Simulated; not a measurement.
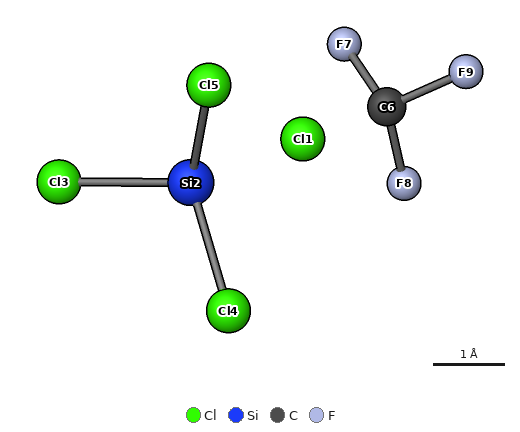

Fig. 1: The input geometry (ball-and-stick view, seen at a tilt; atoms are numbered from 1 in the order of the input).

# Run report: CCl₄F₃Si, geometry relaxation

- system: CCl₄F₃Si, multiplicity 2
- method: UKS PBE0-D4/def2-SVP

The input holds or restrains some coordinates. Figures and captions count atoms from 1; the log counts them from 0 in places.

Input
```yaml
crystal:
  periodic: [false, false, false]
  atoms:
    - {symbol: Cl, position_ang: [0.059800, 0.006800, 0.333900]}
    - {symbol: Si, position_ang: [-0.359200, 0.051400, -2.283900]}
    - {symbol: Cl, position_ang: [-0.144300, -1.835000, -2.945000]}
    - {symbol: Cl, position_ang: [-2.231500, 0.726300, -2.574700]}
    - {symbol: Cl, position_ang: [1.005600, 1.281600, -3.100500]}
    - {symbol: C, position_ang: [0.366900, -0.049400, 2.322900]}
    - {symbol: F, position_ang: [1.315300, -0.930300, 2.587800]}
    - {symbol: F, position_ang: [-0.754300, -0.400500, 2.927200]}
    - {symbol: F, position_ang: [0.741700, 1.149200, 2.732200]}
basis:
  gaussian: {orbitals: def2-SVP}
magnetization: {spin_polarized: true, initial_magnetization: 1}
hamiltonian: {xc: pbe0, dispersion: d4}
relax: {f_tol: 0.04, max_steps: 150, escape_saddle: false, constraints: [{distance: [0, 5]}, {distance: [0, 1]}]}
```

Run on 4 CPU threads, shared host.

Launched with:
```bash
dft run in.yaml --threads 4 --pin off --events-out ev --progress --plain --max-ram 66560MiB --backend cpu
```

Output
```
Functional definition: PBE0
  name "PBE0"
  cite "Adamo & Barone, J. Chem. Phys. 110, 6158 (1999) doi:10.1063/1.478522"
  cite "Perdew, Burke & Ernzerhof, Phys. Rev. Lett. 77, 3865 (1996) doi:10.1103/PhysRevLett.77.3865"
  parent pbe
  parameter a = 0.25
  parameter kappa = 0.804
  parameter beta = 0.06672455060314922
  exchange = (1 - a)*pbe_x(kappa = kappa, mu = beta*pi^2/3) + a*exact_x
  correlation = pbe_c(beta = beta)
1451 factors; integrals over basis functions are off by at most 3.4e-4 eV
mean field evaluation 1: about -67101.7934 eV, gradient 2.7e1 eV
mean field evaluation 2: about -67099.3740 eV, gradient 3.9e1 eV
mean field evaluation 4: about -67104.3521 eV, gradient 1.6e0 eV
mean field evaluation 8: about -67104.4141 eV, gradient 1.5e-1 eV
mean field evaluation 16: about -67104.4143 eV, gradient 5.1e-4 eV
mean field -67104.41431816 eV, -2466.0417411868 hartree, gradient 4.5e-5 eV, S^2 0.762665; 0 other end points of the search recorded, 0 dependent functions left out
the calculation of the forces begins
reference -67104.41434058 eV, -2466.0417420108 hartree; 58, 57 occupied and 88, 89 virtual orbitals, 1451 factors
relax step   1: F+E_penalty+E_count = -67104.72545719 eV  Δ(F+E_penalty+E_count) = +0.000e0 eV  max|allowed force component| = 7.410e-1 eV/Å  Δτ_max = 0.0000 Å  (33 SCF iters, accepted)
  distance Cl 0 - C 5 held at 2.013353 Å   reaction = +7.4683e-1 eV/Å
  distance Cl 0 - Si 1 held at 2.651495 Å   reaction = +6.8522e-1 eV/Å
these checks for a lower state are left out or cut short: starts, cluster_reference, orbital_swaps, neighbouring_geometries, increment
1451 factors; integrals over basis functions are off by at most 3.4e-4 eV
mean field -67104.49970388 eV, -2466.0448790542 hartree, gradient 1.2e-5 eV, S^2 0.761796; 0 other end points of the search recorded, 0 dependent functions left out
the calculation of the forces begins
reference -67104.49972651 eV, -2466.0448798855 hartree; 58, 57 occupied and 88, 89 virtual orbitals, 1451 factors
relax step   2: F+E_penalty+E_count = -67104.80660274 eV  Δ(F+E_penalty+E_count) = -8.115e-2 eV  max|allowed force component| = 3.589e-1 eV/Å  Δτ_max = 0.0668 Å  (36 SCF iters, accepted)
  distance Cl 0 - C 5 held at 2.013353 Å   reaction = +7.3516e-1 eV/Å
  distance Cl 0 - Si 1 held at 2.651495 Å   reaction = -1.0841e-1 eV/Å
these checks for a lower state are left out or cut short: starts, cluster_reference, orbital_swaps, neighbouring_geometries, increment
1451 factors; integrals over basis functions are off by at most 3.4e-4 eV
mean field evaluation 32: about -67104.5069 eV, gradient 1.7e-4 eV
mean field -67104.50685547 eV, -2466.0451418699 hartree, gradient 2.6e-5 eV, S^2 0.761720; 0 other end points of the search recorded, 0 dependent functions left out
the calculation of the forces begins
reference -67104.50687809 eV, -2466.0451427015 hartree; 58, 57 occupied and 88, 89 virtual orbitals, 1451 factors
relax step   3: F+E_penalty+E_count = -67104.81420655 eV  Δ(F+E_penalty+E_count) = -7.604e-3 eV  max|allowed force component| = 4.080e-2 eV/Å  Δτ_max = 0.0229 Å  (35 SCF iters, accepted)
  distance Cl 0 - C 5 held at 2.013353 Å   reaction = +1.0997e0 eV/Å
  distance Cl 0 - Si 1 held at 2.651495 Å   reaction = +1.8201e-1 eV/Å
these checks for a lower state are left out or cut short: starts, cluster_reference, orbital_swaps, neighbouring_geometries, increment
1451 factors; integrals over basis functions are off by at most 3.4e-4 eV
mean field -67104.50710356 eV, -2466.0451509873 hartree, gradient 2.4e-5 eV, S^2 0.761705; 0 other end points of the search recorded, 0 dependent functions left out
the calculation of the forces begins
reference -67104.50712620 eV, -2466.0451518193 hartree; 58, 57 occupied and 88, 89 virtual orbitals, 1451 factors
relax step   4: F+E_penalty+E_count = -67104.81449558 eV  Δ(F+E_penalty+E_count) = -2.890e-4 eV  max|allowed force component| = 7.844e-3 eV/Å  Δτ_max = 0.0070 Å  (29 SCF iters, accepted)
  distance Cl 0 - C 5 held at 2.013353 Å   reaction = +1.1086e0 eV/Å
  distance Cl 0 - Si 1 held at 2.651495 Å   reaction = +1.7830e-1 eV/Å
```

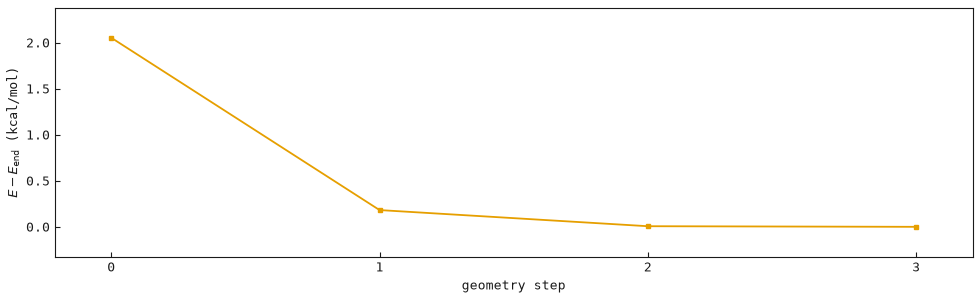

Fig. 2: Progress of the restrained relaxation, step by step (the first geometry is step 0 here and step 1 in the log).

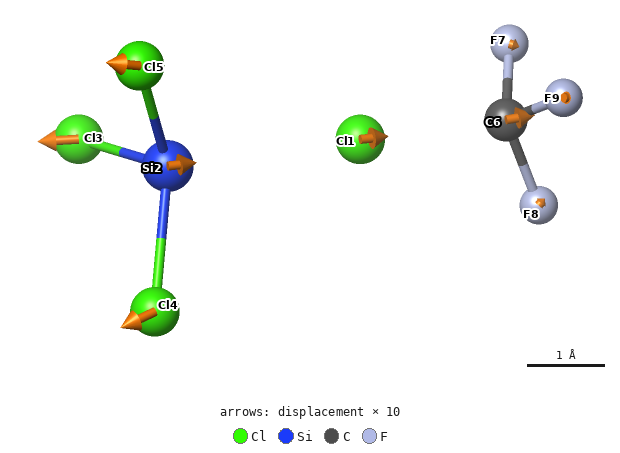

Fig. 3: The starting structure with the displacements as orange arrows, magnified 10 times (ball-and-stick view, seen at a tilt). The two geometries are laid on each other by the best rigid fit. Over 3 geometry steps the energy falls by 2.05 kcal/mol. The largest force component left free by the constraints goes from 0.74 to 0.0078 eV/Å. The atom that moves furthest after the best rigid fit is Cl3 (0.054 Å). By element the largest moves are Cl 0.054 Å, C 0.040 Å, Si 0.040 Å, F 0.014 Å. Among the contacts that change: Si2–Cl3 2.010 → 2.054 Å, C6–F7 1.321 → 1.304 Å. Among the angles that change: Cl3–Si2–Cl4 111.5° → 109.4°. (Atoms are counted from 1 in the order of the input.)

```
1451 factors; integrals over basis functions are off by at most 3.4e-4 eV
mean field -67104.50710356 eV, -2466.0451509873 hartree, gradient 2.4e-5 eV, S^2 0.761705; 1 other end points of the search recorded, 0 dependent functions left out
the calculation of the forces begins
reference -67104.50712620 eV, -2466.0451518193 hartree; 58, 57 occupied and 88, 89 virtual orbitals, 1451 factors
Total energy: -67104.81451822 eV, -2466.0564482676 hartree
Atom 0 at     0.064811     0.002913     0.373611 Å, force     0.141518    -0.026008     0.914889 eV/Å
Atom 1 at    -0.353715     0.050702    -2.244209 Å, force     0.027002    -0.004087     0.171991 eV/Å
Atom 2 at    -0.149854    -1.849312    -2.997070 Å, force     0.000703    -0.002822     0.000568 eV/Å
Atom 3 at    -2.253651     0.732996    -2.622854 Å, force    -0.002601     0.001331     0.001646 eV/Å
Atom 4 at     1.009250     1.292153    -3.149891 Å, force     0.002804     0.002113     0.002067 eV/Å
Atom 5 at     0.374455    -0.049430     2.362321 Å, force    -0.170926     0.028835    -1.099154 eV/Å
Atom 6 at     1.311932    -0.924776     2.600114 Å, force     0.006113    -0.005313     0.001755 eV/Å
Atom 7 at    -0.745009    -0.397887     2.934167 Å, force    -0.006912    -0.001891     0.003902 eV/Å
Atom 8 at     0.741781     1.142741     2.743711 Å, force     0.002299     0.007844     0.002337 eV/Å
Dipole moment:     0.037036    -0.004455     0.232231 e Å
```

Trajectory as extended XYZ (Å, eV, eV/Å), 4 frames, from step=1 to step=4
```
9
Properties=species:S:1:pos:R:3:forces:R:3 step=1 energy=-67104.72546
Cl    0.0598    0.0068    0.3339    0.1043  -0.0380   0.7657
Si   -0.3592    0.0514   -2.2839    0.2093  -0.0086   1.3811
Cl   -0.1443   -1.8350   -2.9450    0.0642  -0.7410  -0.3956
Cl   -2.2315    0.7263   -2.5747   -0.7409   0.2624  -0.2464
Cl    1.0056    1.2816   -3.1005    0.5134   0.4839  -0.4546
C     0.3669   -0.0494    2.3229    0.0152   0.0069  -0.0377
F     1.3153   -0.9303    2.5878   -0.4642   0.3985  -0.2638
F    -0.7543   -0.4005    2.9272    0.4951   0.1636  -0.4324
F     0.7417    1.1492    2.7322   -0.1963  -0.5277  -0.3164
9
Properties=species:S:1:pos:R:3:forces:R:3 step=2 energy=-67104.80660
Cl    0.0645    0.0031    0.3750    0.1535  -0.0262   0.9806
Si   -0.3529    0.0513   -2.2430    0.0027  -0.0034   0.0410
Cl   -0.1525   -1.8446   -3.0106    0.0069   0.0088   0.0512
Cl   -2.2516    0.7318   -2.6379    0.0180  -0.0041   0.0502
Cl    1.0032    1.2896   -3.1661    0.0026  -0.0058   0.0542
C     0.3745   -0.0494    2.3637   -0.0896   0.0081  -0.5789
F     1.3175   -0.9289    2.6127   -0.3004   0.2714  -0.1508
F    -0.7478   -0.3998    2.9486    0.3311   0.1101  -0.2527
F     0.7452    1.1470    2.7577   -0.1248  -0.3589  -0.1949
9
Properties=species:S:1:pos:R:3:forces:R:3 step=3 energy=-67104.81421
Cl    0.0643    0.0032    0.3709    0.1422  -0.0259   0.9161
Si   -0.3540    0.0509   -2.2470    0.0301  -0.0041   0.1893
Cl   -0.1482   -1.8538   -2.9920   -0.0075   0.0408  -0.0033
Cl   -2.2569    0.7345   -2.6172    0.0372  -0.0141  -0.0108
Cl    1.0133    1.2949   -3.1464   -0.0319  -0.0262   0.0021
C     0.3740   -0.0494    2.3596   -0.1675   0.0270  -1.0767
F     1.3116   -0.9249    2.5980   -0.0033   0.0031  -0.0051
F    -0.7455   -0.3980    2.9321    0.0025   0.0016  -0.0058
F     0.7415    1.1428    2.7419   -0.0017  -0.0022  -0.0058
9
Properties=species:S:1:pos:R:3:forces:R:3 step=4 energy=-67104.81450
Cl    0.0648    0.0029    0.3736    0.1415  -0.0260   0.9149
Si   -0.3537    0.0507   -2.2442    0.0270  -0.0041   0.1720
Cl   -0.1499   -1.8493   -2.9971    0.0007  -0.0028   0.0006
Cl   -2.2537    0.7330   -2.6229   -0.0026   0.0013   0.0016
Cl    1.0092    1.2922   -3.1499    0.0028   0.0021   0.0021
C     0.3745   -0.0494    2.3623   -0.1709   0.0288  -1.0992
F     1.3119   -0.9248    2.6001    0.0061  -0.0053   0.0018
F    -0.7450   -0.3979    2.9342   -0.0069  -0.0019   0.0039
F     0.7418    1.1427    2.7437    0.0023   0.0078   0.0023
```

Key numbers

| quantity | value |
| --- | --- |
| outcome | converged under the restraints of the input |
| total energy | −67104.8145 eV |
| mean-field energy | −67104.5071 eV |
| dispersion energy | −0.3074 eV |
| ⟨S²⟩ | 0.762 |
| SCF solution under orbital rotations | stable |
| largest force (length of the vector) at the end, held atoms and coordinates included | 1.113 eV/Å |
| dipole moment | 1.13 D |
| wall time | 23 s (CPU time 84 s) |
| peak memory | 0.75 GiB |

Hardware used: 4 threads of AMD EPYC 7R13. The machine was shared with other jobs. The program was a development build.
